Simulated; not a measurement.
# B2N3O: what a guessed cell relaxes into, part 2 of 3

The task: take a trial cell of B2N3O to zero force and stress.

DFT PBE, scalar-relativistic, plane waves, PAW. Earlier steps stand in the parts before.

## (4) Coarse relaxation

Contents of input.yaml:

```yaml
crystal:
  lattice:
    - [3.23044443, 0.0, 0.0]
    - [-1.61522222, 2.79764694, 0.0]
    - [0.0, 0.0, 6.41777323]
  atoms:
    - { symbol: B, position: [0.0, 0.0, 0.24507] }
    - { symbol: B, position: [0.0, 0.0, 0.75493] }
    - { symbol: "N", position: [0.33333333, 0.66666667, 0.5] }
    - { symbol: "N", position: [0.66666667, 0.33333333, 0.0] }
    - { symbol: "N", position: [0.66666667, 0.33333333, 0.5] }
    - { symbol: O, position: [0.33333333, 0.66666667, 0.0] }
basis:
  ecutwfc: 420
kpoints:
  mp_grid: { grid: [6, 6, 4] }
hamiltonian:
  xc: pbe
scf:
  occupations: { method: gaussian, width: 0.1 }
  lower_state_search: "off"
output:
  forces: true
  stress: true
  eigenvalues: true
relax:
  adjacent_minimum: "off"
  f_tol: 0.04
  max_steps: 70
  cell: { stress_tol: 0.4 }
```

Command:

```sh
> dft run input.yaml --threads 1 --pin off --max-ram 2560MiB --backend cpu --events-out ev --progress --plain --runs-dir out
```

Output:

```text
Warning: RAYON_NUM_THREADS=1 ignored (pool sized by the plan → 1); use --threads N
Engine: dft, x86_64-unknown-linux-gnu
Pseudopotentials: kind: paw
Pseudopotential: B, paw, valence charge 3, recommended cutoff 420 eV (normal), B.paw
Pseudopotential: N, paw, valence charge 5, recommended cutoff 420 eV (normal), N.paw
Pseudopotential: O, paw, valence charge 6, recommended cutoff 420 eV (normal), O.paw
Functional definition: PBE
  parameter kappa = 0.804
  parameter beta = 0.06672455060314922
  exchange = pbe_x(kappa = kappa, mu = beta*pi^2/3)
  correlation = pbe_c(beta = beta)
Crystal: 6 atoms, lattice volume = 58.002 Å³
Basis set: ecut = 420 eV, 1137 PW (Γ), exchange–correlation on 48×48×90 points (8 copies of the dense FFT grid, shifted against one another)
Bands: 20, of which v1, the nominal top of the filled ones, is band 14 counted from 1 (13 counted from 0)
Symmetry: 12 space group operations
Space group: P-6m2 (ITA 187), of the structure as read, at distance tolerance 3.9e-5 Å
k-points: 21 of 144 (time reversal used)
Non-local potential: B, projectors of the file, l = 0: 2, l = 1: 2, l = 2: 1
Non-local potential: N, projectors of the file, l = 0: 2, l = 1: 2, l = 2: 1
Non-local potential: O, projectors of the file, l = 0: 2, l = 1: 2, l = 2: 1
PAW form: soft (Blöchl's): semilocal exchange-correlation on the pseudo side does not see the compensation charge
PAW one-centre angular grid: B, 110 points (default); XC on 64 Gauss nodes
PAW one-centre angular grid: N, 110 points (default); XC on 64 Gauss nodes
PAW one-centre angular grid: O, 110 points (default); XC on 64 Gauss nodes
Initial density: superposition of atomic densities (neutral atoms: chi_scale 0, normalization atom), corrected by the library's trained network
Initial wavefunctions: pseudopotential atomic-orbital guess
Functional: x = pbe(κ = 0.804, μ = 0.2195149727645171), c = pbe(β = 0.06672455060314922)
SCF iter   1: F=—  HF=-2009.662141 eV  |F-HF|=—  |Δ(HF+E_count)|=         —  Δρ=1.95e-2  dr2=5.91e-1  ethr=1.77e-3  ⟨swp⟩=5.0  Hψ=1666  notcnv=0
preconditioner: auto → Kerker (q_TF=auto, 2.402 Å⁻¹)  [metal: Δε(μ)=0.081 eV  Ē_g=9.471 eV  σ=0.100 eV  W_gap=0.41  n_scr=10 (ndim 8)  ℏωp=25.3 eV  f_vac=0.000  D(μ)=1.88/eV (n_scr^D=10)]
SCF iter   2: F=—  HF=-2009.620626 eV  |F-HF|=—  |Δ(HF+E_count)|=   4.15e-2  Δρ=8.17e-3  dr2=1.37e-1  ethr=1.77e-3  ⟨swp⟩=1.0  Hψ=588  notcnv=0
SCF iter   3: F=—  HF=-2009.608359 eV  |F-HF|=—  |Δ(HF+E_count)|=   1.23e-2  Δρ=2.55e-3  dr2=3.49e-3  ethr=5.08e-4  ⟨swp⟩=1.2  Hψ=393  notcnv=0
SCF iter   4: F=—  HF=-2009.607417 eV  |F-HF|=—  |Δ(HF+E_count)|=   9.42e-4  Δρ=8.33e-4  dr2=8.01e-4  ethr=1.29e-5  ⟨swp⟩=2.7  Hψ=669  notcnv=0
SCF iter   5: F=—  HF=-2009.607384 eV  |F-HF|=—  |Δ(HF+E_count)|=   3.32e-5  Δρ=1.86e-4  dr2=1.65e-5  ethr=2.97e-6  ⟨swp⟩=1.0  Hψ=389  notcnv=0
SCF iter   6: F=—  HF=-2009.607300 eV  |F-HF|=—  |Δ(HF+E_count)|=   8.33e-5  Δρ=7.11e-5  dr2=4.73e-6  ethr=6.12e-8  ⟨swp⟩=2.4  Hψ=677  notcnv=0  defer=18
SCF iter   7: F=—  HF=-2009.607300 eV  |F-HF|=—  |Δ(HF+E_count)|=   1.18e-7  Δρ=1.29e-5  dr2=1.26e-7  ethr=1.75e-8  ⟨swp⟩=1.1  Hψ=392  notcnv=0  defer=18
SCF iter   8: F=-2009.607300 eV  HF=-2009.607300 eV  |F-HF|=1.73e-9  |Δ(HF+E_count)|=   1.40e-8  Δρ=2.83e-6  dr2=5.17e-9  ethr=3.70e-10  ⟨swp⟩=6.8  Hψ=1414  notcnv=0
SCF 1 converged in 8 iterations: F = -2009.607300 eV  dr2 = 5.17e-9
relax step   1: F+E_penalty+E_count = -2009.60730034 eV  Δ(F+E_penalty+E_count) = +0.000e0 eV  max|allowed force component| = 2.233e-1 eV/Å  Δτ_max = 0.0000 Å  P = -7.308 GPa  Ω = 58.002 Å³  (8 SCF iters, dr2 threshold 1.00e-7 eV, accepted)
Crystal: 6 atoms, lattice volume = 54.377 Å³
Basis set: ecut = 420 eV, 1077 PW (Γ), exchange–correlation on 48×48×90 points (8 copies of the dense FFT grid, shifted against one another)
Initial density: handed on by an earlier stage of this run
Initial wavefunctions: those handed on with the density
iter 1 solved again at ethr=7.78e-5 eV; its pass at ethr=3.10e-3 eV (dr2=2.10e-2 eV) is discarded
SCF iter   1: F=—  HF=-2009.815153 eV  |F-HF|=—  |Δ(HF+E_count)|=         —  Δρ=6.18e-3  dr2=2.09e-2  ethr=7.78e-5  ⟨swp⟩=1.0  Hψ=2439  notcnv=0
preconditioner: auto → none  [insulator: Δε(μ)=0.100 eV  Ē_g=9.803 eV  σ=0.100 eV  W_gap=0.51  n_scr=10 (ndim 8)  ℏωp=26.2 eV  f_vac=0.000  D(μ)=1.72/eV (n_scr^D=10)  ε∞_Penn≈8.1]
SCF iter   2: F=—  HF=-2009.813081 eV  |F-HF|=—  |Δ(HF+E_count)|=   2.07e-3  Δρ=2.60e-3  dr2=3.43e-3  ethr=7.73e-5  ⟨swp⟩=1.0  Hψ=421  notcnv=0
SCF iter   3: F=—  HF=-2009.812796 eV  |F-HF|=—  |Δ(HF+E_count)|=   2.85e-4  Δρ=3.39e-4  dr2=3.73e-5  ethr=1.27e-5  ⟨swp⟩=1.1  Hψ=422  notcnv=0
SCF iter   4: F=—  HF=-2009.812734 eV  |F-HF|=—  |Δ(HF+E_count)|=   6.26e-5  Δρ=7.57e-5  dr2=2.34e-6  ethr=1.38e-7  ⟨swp⟩=2.3  Hψ=607  notcnv=0
iter 5 did not close the SCF: its close was put off for the readings that it lacked (scf_convergence_deferred on its scf_iter line)
SCF iter   5: F=-2009.812734 eV  HF=-2009.812734 eV  |F-HF|=2.54e-8  |Δ(HF+E_count)|=   3.03e-7  Δρ=1.63e-5  dr2=9.40e-8  ethr=8.66e-9  ⟨swp⟩=1.6  Hψ=495  notcnv=0
SCF iter   6: F=-2009.812734 eV  HF=-2009.812734 eV  |F-HF|=6.05e-9  |Δ(HF+E_count)|=   1.53e-8  Δρ=3.98e-6  dr2=1.03e-8  ethr=3.48e-10  ⟨swp⟩=2.2  Hψ=1432  notcnv=0
SCF 2 converged in 6 iterations: F = -2009.812734 eV  dr2 = 1.03e-8
relax step   2: F+E_penalty+E_count = -2009.81273399 eV  Δ(F+E_penalty+E_count) = -2.054e-1 eV  max|allowed force component| = 3.026e-1 eV/Å  Δτ_max = 0.0252 Å  P = -3.703 GPa  Ω = 54.377 Å³  energy of the carried Pulay correction = +1.492e-2 eV  (6 SCF iters, dr2 threshold 6.00e-7 eV, accepted)
Crystal: 6 atoms, lattice volume = 51.384 Å³
Basis set: ecut = 420 eV, 1015 PW (Γ), exchange–correlation on 48×48×90 points (8 copies of the dense FFT grid, shifted against one another)
iter 1 solved again at ethr=1.46e-3 eV; its pass at ethr=3.10e-3 eV (dr2=3.95e-1 eV) is discarded
SCF iter   1: F=—  HF=-2010.052222 eV  |F-HF|=—  |Δ(HF+E_count)|=         —  Δρ=1.82e-2  dr2=3.92e-1  ethr=1.46e-3  ⟨swp⟩=1.0  Hψ=2565  notcnv=0
preconditioner: auto → Kerker (q_TF=auto, 2.451 Å⁻¹)  [metal: Δε(μ)=0.042 eV  Ē_g=10.059 eV  σ=0.100 eV  W_gap=0.23  n_scr=10 (ndim 8)  ℏωp=26.9 eV  f_vac=0.000  D(μ)=2.41/eV (n_scr^D=22)]
SCF iter   2: F=—  HF=-2010.028416 eV  |F-HF|=—  |Δ(HF+E_count)|=   2.38e-2  Δρ=8.62e-3  dr2=1.13e-1  ethr=1.45e-3  ⟨swp⟩=1.0  Hψ=420  notcnv=0
SCF iter   3: F=—  HF=-2010.018750 eV  |F-HF|=—  |Δ(HF+E_count)|=   9.67e-3  Δρ=1.50e-3  dr2=1.55e-3  ethr=4.18e-4  ⟨swp⟩=1.0  Hψ=421  notcnv=0
SCF iter   4: F=—  HF=-2010.018428 eV  |F-HF|=—  |Δ(HF+E_count)|=   3.22e-4  Δρ=3.45e-4  dr2=1.01e-4  ethr=5.76e-6  ⟨swp⟩=2.0  Hψ=745  notcnv=0
SCF iter   5: F=—  HF=-2010.018370 eV  |F-HF|=—  |Δ(HF+E_count)|=   5.84e-5  Δρ=1.15e-4  dr2=6.81e-6  ethr=3.73e-7  ⟨swp⟩=1.1  Hψ=406  notcnv=0
SCF iter   6: F=-2010.018369 eV  HF=-2010.018369 eV  |F-HF|=1.55e-7  |Δ(HF+E_count)|=   4.66e-7  Δρ=2.41e-5  dr2=2.86e-7  ethr=2.22e-9  ⟨swp⟩=6.2  Hψ=1846  notcnv=0
SCF 3 converged in 6 iterations: F = -2010.018369 eV  dr2 = 2.86e-7
relax step   3: F+E_penalty+E_count = -2010.01836923 eV  Δ(F+E_penalty+E_count) = -2.056e-1 eV  max|allowed force component| = 6.371e-1 eV/Å  Δτ_max = 0.0793 Å  P = -1.074 GPa  Ω = 51.384 Å³  energy of the carried Pulay correction = +2.798e-2 eV  (6 SCF iters, dr2 threshold 6.00e-7 eV, accepted)
[... from here on, the SCF cycles and remarks between the steps are left out ...]
relax step   4: F+E_penalty+E_count = -2010.36016931 eV  Δ(F+E_penalty+E_count) = -3.418e-1 eV  max|allowed force component| = 8.632e-1 eV/Å  Δτ_max = 0.1260 Å  P = +0.280 GPa  Ω = 48.835 Å³  energy of the carried Pulay correction = +3.969e-2 eV  (6 SCF iters, dr2 threshold 6.00e-7 eV, accepted)
relax step   5: F+E_penalty+E_count = -2010.49576261 eV  Δ(F+E_penalty+E_count) = -1.356e-1 eV  max|allowed force component| = 1.527e-3 eV/Å  Δτ_max = 0.1912 Å  P = +4.828 GPa  Ω = 47.302 Å³  energy of the carried Pulay correction = +4.701e-2 eV  (7 SCF iters, dr2 threshold 6.00e-7 eV, accepted)
relax step   6: F+E_penalty+E_count = -2010.50899578 eV  Δ(F+E_penalty+E_count) = -1.323e-2 eV  max|allowed force component| = 6.187e-2 eV/Å  Δτ_max = 0.0885 Å  P = -1.192 GPa  Ω = 51.260 Å³  energy of the carried Pulay correction = +2.854e-2 eV  (7 SCF iters, dr2 threshold 6.00e-7 eV, accepted)
relax step   7: F+E_penalty+E_count = -2010.51218881 eV  Δ(F+E_penalty+E_count) = -3.193e-3 eV  max|allowed force component| = 1.705e-2 eV/Å  Δτ_max = 0.0092 Å  P = +0.031 GPa  Ω = 50.968 Å³  energy of the carried Pulay correction = +2.986e-2 eV  (6 SCF iters, dr2 threshold 6.00e-7 eV, accepted)
relax step   8: F+E_penalty+E_count = -2010.50003294 eV  Δ(F+E_penalty+E_count) = +1.216e-2 eV  max|allowed force component| = 1.666e-2 eV/Å  Δτ_max = 0.0000 Å  P = -0.435 GPa  Ω = 50.968 Å³  stress off target by 9.09e-1 GPa  SCF on the basis re-selected at this cell (its energy is not comparable with the rows above)  (6 SCF iters)
relax step   9: F+E_penalty+E_count = -2010.50474124 eV  Δ(F+E_penalty+E_count) = -4.708e-3 eV  max|allowed force component| = 3.556e-2 eV/Å  Δτ_max = 0.0110 Å  P = +0.082 GPa  Ω = 50.399 Å³  energy of the carried Pulay correction = +2.942e-3 eV  (6 SCF iters, dr2 threshold 6.00e-7 eV, accepted)
relax step  10: F+E_penalty+E_count = -2010.51298391 eV  Δ(F+E_penalty+E_count) = -8.243e-3 eV  max|allowed force component| = 1.110e-1 eV/Å  Δτ_max = 0.0040 Å  P = +0.876 GPa  Ω = 49.781 Å³  energy of the carried Pulay correction = +6.329e-3 eV  (6 SCF iters, dr2 threshold 6.00e-7 eV, accepted)
relax step  11: F+E_penalty+E_count = -2010.52062438 eV  Δ(F+E_penalty+E_count) = -7.640e-3 eV  max|allowed force component| = 1.749e-1 eV/Å  Δτ_max = 0.0249 Å  P = +2.528 GPa  Ω = 49.084 Å³  energy of the carried Pulay correction = +1.035e-2 eV  (6 SCF iters, dr2 threshold 6.00e-7 eV, accepted)
relax step  12: F+E_penalty+E_count = -2010.52209661 eV  Δ(F+E_penalty+E_count) = -1.472e-3 eV  max|allowed force component| = 7.635e-2 eV/Å  Δτ_max = 0.0024 Å  P = +0.252 GPa  Ω = 50.171 Å³  energy of the carried Pulay correction = +5.033e-3 eV  (6 SCF iters, dr2 threshold 6.00e-7 eV, accepted)
relax step  13: F+E_penalty+E_count = -2010.52276107 eV  Δ(F+E_penalty+E_count) = -6.645e-4 eV  max|allowed force component| = 6.154e-2 eV/Å  Δτ_max = 0.0087 Å  P = -0.205 GPa  Ω = 50.273 Å³  energy of the carried Pulay correction = +4.942e-3 eV  (6 SCF iters, dr2 threshold 6.00e-7 eV, accepted)
relax step  14: F+E_penalty+E_count = -2010.52344755 eV  Δ(F+E_penalty+E_count) = -6.865e-4 eV  max|allowed force component| = 5.458e-3 eV/Å  Δτ_max = 0.0040 Å  P = -0.003 GPa  Ω = 50.193 Å³  energy of the carried Pulay correction = +5.202e-3 eV  (6 SCF iters, dr2 threshold 6.00e-7 eV, accepted)
Basis set: ecut = 420 eV, 989 PW (Γ), exchange–correlation on 48×48×72 points (8 copies of the dense FFT grid, shifted against one another)
iter 1 solved again at ethr=3.42e-8 eV; its pass at ethr=3.10e-3 eV (dr2=9.23e-6 eV) is discarded
SCF iter   1: F=—  HF=-2010.519815 eV  |F-HF|=—  |Δ(HF+E_count)|=         —  Δρ=2.04e-4  dr2=2.48e-6  ethr=3.42e-8  ⟨swp⟩=3.1  Hψ=2941  notcnv=0
preconditioner: auto → Kerker (q_TF=auto, 2.460 Å⁻¹)  [metal: Δε(μ)=0.112 eV  Ē_g=10.085 eV  σ=0.100 eV  W_gap=0.47  n_scr=10 (ndim 8)  ℏωp=27.2 eV  f_vac=0.000  D(μ)=4.12/eV (n_scr^D=42)]
SCF iter   2: F=—  HF=-2010.519554 eV  |F-HF|=—  |Δ(HF+E_count)|=   2.61e-4  Δρ=1.06e-4  dr2=7.57e-7  ethr=9.19e-9  ⟨swp⟩=2.5  Hψ=714  notcnv=0
SCF iter   3: F=—  HF=-2010.519557 eV  |F-HF|=—  |Δ(HF+E_count)|=   3.56e-6  Δρ=8.22e-6  dr2=3.09e-8  ethr=2.80e-9  ⟨swp⟩=2.0  Hψ=703  notcnv=0
iter 4 did not close the SCF: its close was put off for the readings that it lacked (scf_convergence_deferred on its scf_iter line)
SCF iter   4: F=-2010.519557 eV  HF=-2010.519557 eV  |F-HF|=8.50e-10  |Δ(HF+E_count)|=   1.57e-8  Δρ=1.40e-6  dr2=1.27e-9  ethr=1.14e-10  ⟨swp⟩=2.1  Hψ=573  notcnv=0
iter 5 did not close the SCF: its close was put off for the readings that it lacked (scf_convergence_deferred on its scf_iter line)
SCF iter   5: F=-2010.519557 eV  HF=-2010.519557 eV  |F-HF|=2.56e-10  |Δ(HF+E_count)|=  1.45e-10  Δρ=4.56e-7  dr2=2.91e-10  ethr=4.71e-12  ⟨swp⟩=2.3  Hψ=552  notcnv=0
SCF iter   6: F=-2010.519557 eV  HF=-2010.519557 eV  |F-HF|=1.59e-12  |Δ(HF+E_count)|=  2.36e-11  Δρ=8.31e-8  dr2=4.26e-12  ethr=1.08e-12  ⟨swp⟩=2.0  Hψ=1155  notcnv=0
SCF 15 converged in 6 iterations: F = -2010.519557 eV  dr2 = 4.26e-12
relax step  15: F+E_penalty+E_count = -2010.51955723 eV  Δ(F+E_penalty+E_count) = +3.890e-3 eV  max|allowed force component| = 6.680e-3 eV/Å  Δτ_max = 0.0000 Å  P = -0.084 GPa  Ω = 50.193 Å³  stress off target by 2.54e-1 GPa  SCF on the basis re-selected at this cell (its energy is not comparable with the rows above)  (6 SCF iters)
basis re-selected at this cell: Δ(F+E_penalty+E_count) = +3.890e-3 eV, ΔP = -0.081 GPa vs the last step (what re-selecting the basis moved, of the pressure what is left beyond the Pulay correction that the steps carried, after the strain that the cell walked since its last selection, with what the two solves' SCF thresholds leave and, on support functions, any second-order correction that the steps lacked; it is no measure of the basis error at this ecutwfc). The dense FFT grid was sized anew with the basis: this SCF ran on 24×24×36 points, the steps before it on 24×24×40, so part of this shift can come from that change (see relax.cell in the input reference). This SCF's stress stands 2.54e-1 GPa from its target on what of the cell is left free (relax.cell.stress_tol is 4.00e-1 GPa) and its largest allowed force component is 6.68e-3 eV/Å (relax.f_tol is 4.00e-2 eV/Å): within both
SCF converged after 6 iterations
Free energy (F): -2010.519557 eV
Harris-Foulkes:  -2010.519557 eV  (|F-HF|=1.59e-12)
Internal energy: -2010.498950 eV  (E = F + TS)
E sigma→0 (E₀):  -2010.509253 eV
Entropy (-TS):   -0.020608 eV (-3.435 meV/atom)
Fermi energy:    7.442474 eV
--- Per-component energies (eV) ---
  E_band       = -7.243800
  E_kinetic    = 613.231354
  E_local      = -918.029145  (includes V_loc(G=0)·N_el)
  E_nonlocal   = 218.378364
  E_hartree    = 275.756194
  E_xc         = -306.078301
  E_vxc        = -383.536477  (∫ρ·V_xc dr)
  E_paw        = -688.455996  (= ΣΔE_a)
  E_vpaw       = -88.802738  (= ΣTr[D̂ρ^β])
  E_aug_tail   = 0.002467  (compensation charges beyond the density's cutoff)
  E_ewald      = -1205.303888
  E_smearing   = -0.020608  (= −TS)
  E_closure    = -0.000000  (closes the sum)
  Σ components = -2010.519557   (vs F -2010.519557, Δ=0.00e0)
--- Forces (eV/Å), atoms counted from 1 ---
  atom   1  B      0.00000000    -0.00000000     0.00668000
  atom   2  B      0.00000000    -0.00000000    -0.00668000
  atom   3  N     -0.00000000    -0.00000000     0.00000000
  atom   4  N     -0.00000000    -0.00000000     0.00000000
  atom   5  N      0.00000000     0.00000000    -0.00000000
  atom   6  O      0.00000000     0.00000000    -0.00000000
  max |Σ_I F_I| component: 5.35e-16 eV/Å
--- Stress (GPa, compression-positive) ---
        0.000836      -0.000000      -0.000000
       -0.000000       0.000836      -0.000000
       -0.000000       0.000000      -0.253667
  P = ⅓ Tr σ = -0.0840 GPa (-0.840 kbar)
--- Band table (eV; the first three rows and the last of 21) ---
  k-point 0: bands = ["-14.3796", "-9.9827", "-4.6238", "-1.6651", "-0.8142", "1.1014", "1.1014", "3.2562", "3.2562", "3.8794", "3.9220", "3.9220", "4.4159", "6.7853", "7.2736", "8.9882", "8.9882", "9.1753", "10.5102", "12.2636"]
  k-point 1: bands = ["-14.3626", "-10.0600", "-4.6487", "-1.0702", "-0.8406", "1.1139", "1.1139", "2.9521", "3.2392", "3.2392", "3.9408", "3.9408", "4.1502", "6.7478", "8.2897", "8.7877", "8.7877", "9.0261", "10.3529", "12.6270"]
  k-point 2: bands = ["-14.3451", "-10.1355", "-4.6680", "-0.8669", "-0.0717", "1.1269", "1.1269", "1.5775", "3.2216", "3.2216", "3.9617", "3.9617", "4.1225", "6.9100", "8.6107", "8.6107", "8.7591", "9.1067", "10.1240", "13.0206"]
  k-point 20: bands = ["-12.4220", "-8.3346", "-6.8576", "-6.7682", "-4.7355", "-0.0780", "2.7596", "3.9154", "4.1567", "4.5620", "5.3294", "5.7759", "6.5160", "6.5954", "7.6543", "8.0409", "8.1255", "10.6230", "12.7145", "12.9197"]
--- Relaxed structure (13 steps of the walk, 13 accepted, 2 SCFs on fresh bases) ---
  F+E_penalty+E_count = -2010.51955723 eV   max|allowed force component| = 6.680e-3 eV/Å   (the final SCF, on the basis selected at the relaxed cell)
  cell:  # Å, volume = 50.1928 Å³
    - [3.280846714282589, 2.9317913354307743e-9, -7.767260383984e-27]
    - [-1.6404233596803, 2.8412965990255326, -7.52750517014224e-18]
    - [-1.1275612318974157e-32, -1.726801923697971e-17, 5.384422421157125]
  atoms:
    - { symbol: B, position: [-1.8009376959395723e-18, -3.6018753863042616e-18, 0.16021484267894864] }
    - { symbol: B, position: [1.800937695939592e-18, 3.6018753863042854e-18, 0.8397851573210511] }
    - { symbol: N, position: [0.33333333333333326, 0.6666666666666666, 0.5] }
    - { symbol: N, position: [0.6666666666666666, 0.3333333333333333, 7.09537243097498e-19] }
    - { symbol: N, position: [0.6666666666666666, 0.3333333333333333, 0.5] }
    - { symbol: O, position: [0.33333333333333326, 0.6666666666666666, 7.0953724309749835e-19] }
```

Run time: 49 s. Hardware: 1 thread of Intel Xeon at 2.70GHz, shared host; peak memory 0.36 GiB.

The steps of the relaxation:

```
step  energy from step 1 (eV/cell)  largest force component (eV/Å)  pressure (GPa)  volume (Å³)
   1                        0.0000                          0.2233           -7.31        58.00
   2                       -0.2054                          0.3026           -3.70        54.38
   3                       -0.4111                          0.6371           -1.07        51.38
   4                       -0.7529                          0.8632            0.28        48.84
   5                       -0.8885                          0.0015            4.83        47.30
   6                       -0.9017                          0.0619           -1.19        51.26
   7                       -0.9049                          0.0170            0.03        50.97
   8                       -0.8927                          0.0167           -0.43        50.97
   9                       -0.8974                          0.0356            0.08        50.40
  10                       -0.9057                          0.1110            0.88        49.78
  11                       -0.9133                          0.1749            2.53        49.08
  12                       -0.9148                          0.0764            0.25        50.17
  13                       -0.9155                          0.0615           -0.21        50.27
  14                       -0.9161                          0.0055            0.00        50.19
  15                       -0.9123                          0.0067           -0.08        50.19
```

Step 1 is the start. Steps 8, 15 each repeat the geometry before them on a plane-wave basis chosen anew, so the energy can jump there without any move.

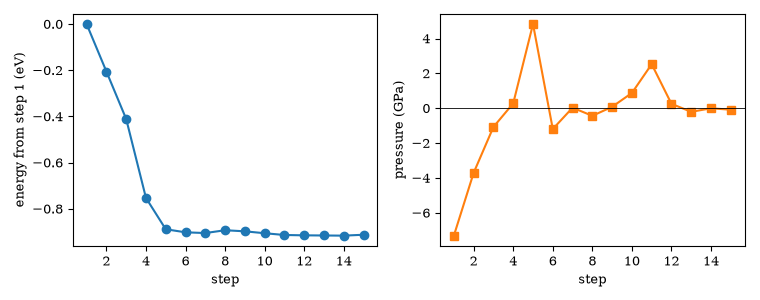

Energy and pressure along the relaxation.

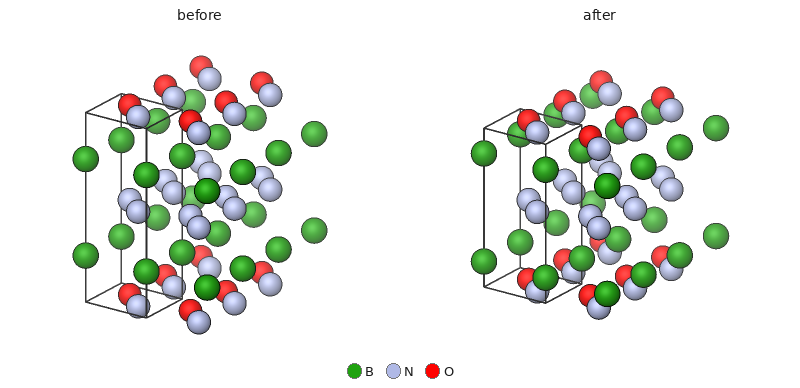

The structure before (left) and after (right) the relaxation, drawn at the same scale.

|  | before | after | change |
| --- | --- | --- | --- |
| a (Å) | 3.230 | 3.281 | +1.6 % |
| b (Å) | 3.230 | 3.281 | +1.6 % |
| c (Å) | 6.418 | 5.384 | -16.1 % |
| volume (Å³/atom) | 9.67 | 8.37 | -13.5 % |
| shortest distance (Å) | 1.865 | 1.725 | -7.5 % |
| space group (0.01 Å) | P-6m2 | P-6m2 | same |

The run keeps the 12 symmetry operations of the start, so it could not have lowered the symmetry.

## (5) Spin check on a coarse mesh

Contents of input.yaml:

```yaml
crystal:
  lattice:
    - [3.2808467143, 0.0, 0.0]
    - [-1.6404233571, 2.8412966005, 0.0]
    - [0.0, 0.0, 5.3844224212]
  atoms:
    - { symbol: B, position: [0.0, 0.0, 0.1602148427] }
    - { symbol: B, position: [0.0, 0.0, 0.8397851573] }
    - { symbol: "N", position: [0.3333333333, 0.6666666667, 0.5], spin: 1.0 }
    - { symbol: "N", position: [0.6666666667, 0.3333333333, 0.0], spin: 1.0 }
    - { symbol: "N", position: [0.6666666667, 0.3333333333, 0.5], spin: 1.0 }
    - { symbol: O, position: [0.3333333333, 0.6666666667, 0.0], spin: 1.0 }
basis:
  ecutwfc: 420
kpoints:
  mp_grid: { grid: [6, 6, 4] }
hamiltonian:
  xc: pbe
scf:
  occupations: { method: gaussian, width: 0.1 }
  lower_state_search: "off"
output:
  forces: true
  stress: true
  eigenvalues: true
  populations: true
magnetization:
  spin_polarized: true
```

Command:

```sh
> dft run input.yaml --threads 1 --pin off --max-ram 2560MiB --backend cpu --events-out ev --progress --plain --runs-dir out
```

Output, cut to the lines that bear on the results:

```text
[...]
SCF converged after 27 iterations
Magnetization: 0.0000 μB (13.5000 up, 13.5000 down)
Absolute magnetization: 0.0000 μB (∫|ρ↑−ρ↓|, with the PAW one-centre terms)
Spin contamination: 0.0000 ħ² per cell (⟨S²⟩ above its minimum at these occupations)
[...]
        0.000000       0.000000      -0.253676
  P = ⅓ Tr σ = -0.0840 GPa (-0.840 kbar)
--- Band table (eV; the first three rows and the last of 42) ---
[... band rows left out ...]
[...]
--- Löwdin populations: 6 sites ---
  site symbol       q [e]    m [muB]
     0      B      2.7126    -0.0000
     1      B      2.7126    -0.0000
     2      N      5.0870    -0.0000
     3      N      5.1087     0.0000
     4      N      5.0604     0.0000
     5      O      6.1806     0.0000
  spilling = 0.005111 (of n_electrons = 27.000000)
```

It took 17 s on 1 thread of Intel Xeon at 2.70GHz, shared host; peak memory 0.35 GiB.

Site by site:

```tsv
atom	Löwdin electrons
B1	2.71
B2	2.71
N3	5.09
N4	5.11
N5	5.06
O6	6.18
```

The same cell is solved with trial moments on N and O. The largest site moment that stays is 0.00 μB and the cell's total 0.00 μB. The workflow keeps spin only above 0.25 μB on a site, so the next run goes without spin.

(Part 2 of 3 ends here.)
